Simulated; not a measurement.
# Magnetic order in a calculation of V₂CoO₆

V₂CoO₆, monoclinic, space group C2/m (No. 12). Collinear spins, PBEsol+U. Arrows show the moments; their direction in space is only a way to draw them. Other atoms are drawn small. Thin lines mark a cell that repeats in the calculation.

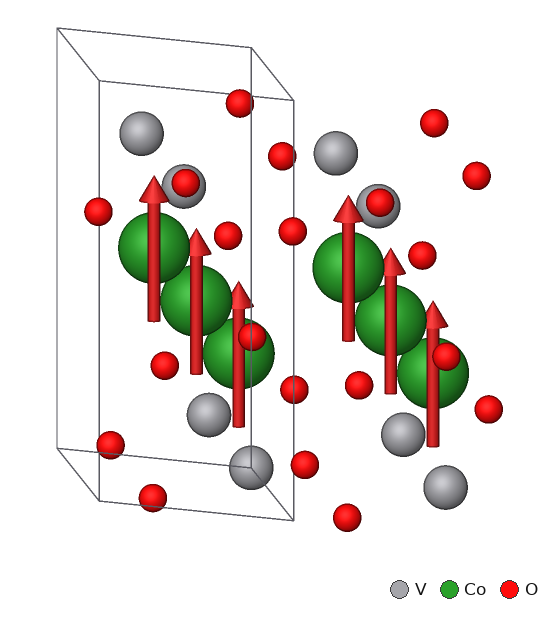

The Co atoms carry 2.46 μB each, as the program attributes them to the atoms. The cell that ran holds one such atom, so the moments of all Co atoms are parallel by construction. Whether this order is the lowest in energy takes runs of other orders to tell.

Measured cost: 7.7 min on 4 threads of Arm Neoverse V2, shared host (SCF, PBEsol+U, spin-polarised, V2CoO6, 9 atoms, k-mesh 8×8×6, cutoff 420 eV).
